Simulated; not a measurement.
# A sum rule for AgBr

AgBr in the cubic space group Fm3̄m; a = 5.740 Å. The response was computed with PBEsol, from independent transitions between the bands, on a mesh of 10 × 10 × 10 k-points with the bands interpolated in between, with Gaussian lines of 0.17 eV full width.

By the Kramers–Kronig relation, ε₂ at all energies fixes ε₁ at zero, which with the ions held still is ε∞.

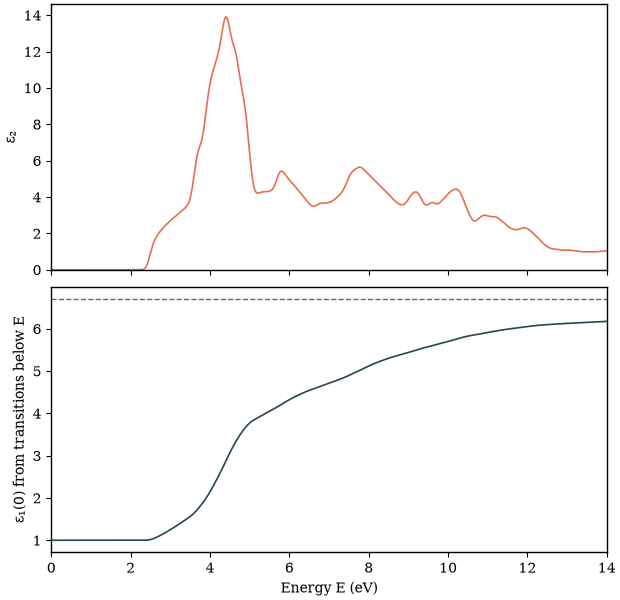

The lower curve adds up the transitions by ε₁(0) = 1 + (2/π) ∫ ε₂(E)/E dE, from zero to the energy on the axis. The dashed line marks where the run's own curve of ε₁ starts, 6.71. Half of what exceeds 1 is reached at 5.1 eV; transitions above 8 eV add 1.59. The integral ends at 6.17; the missing 0.53 belongs to transitions beyond the plot. Weighted with E instead of 1/E, the same integral counts electrons: up to 14 eV it comes to 7.2 electrons for each AgBr.

Local fields, left out here, as a rule lower ε∞. The attraction between electron and hole is left out; it would move strength to lower energies. PBEsol as a rule gives too small a gap, and with it too large a dielectric constant.

The run (SCF, optical response and bands, PBEsol, AgBr, 2 atoms, k-mesh 7×7×7, cutoff 420 eV, dense mesh 10×10×10) took 6.9 s on 4 threads of Intel Xeon Platinum 8375C at 2.90GHz (Ice Lake), shared host.
